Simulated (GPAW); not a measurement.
# Momentum dependence of losses in Si

Si (space group Fd3̄m, No. 227), with a = 5.427 Å. GPAW computed the loss function with PBE in the random-phase approximation, with local fields, on 11 × 11 × 11 k-points and with Lorentzian lines of 0.30 eV full width. Each curve belongs to one momentum that the fast electron hands over, and is widened by a Gaussian of 0.8 eV, much as a spectrometer would do.

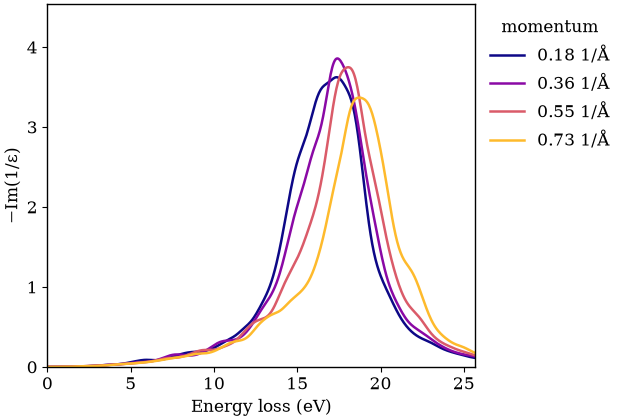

| momentum (1/Å) | highest point (eV) | its height |
| --- | --- | --- |
| 0.18 | 17.4 | 3.62 |
| 0.36 | 17.4 | 3.86 |
| 0.55 | 18.1 | 3.75 |
| 0.73 | 18.7 | 3.37 |

The highest point moves up with momentum, from 17.4 to 18.7 eV. The momentum points along a body diagonal of the cube.

Small ripples in the curves can come from the mesh.

The crystal structure behind this run, an ordinary form of Si, was measured under non-ambient conditions.

Wall times in the study that this comes from, which may hold more runs than are used here (GPAW, PBE, Si, 2 atoms, cutoff 500 eV), all on 1 thread of AMD EPYC 9R14 (Zen 4), shared host:

| run | k-mesh | local-field cutoff | wall time |
| --- | --- | --- | --- |
| SCF | 7×7×7 | – | 2.5 s |
| states at fixed density | 11×11×11 | – | 11 s |
| loss spectrum | 11×11×11 | 50 eV | 12 s |

Each time is that of one step. Some steps read the files of earlier runs, which need not all be listed here.
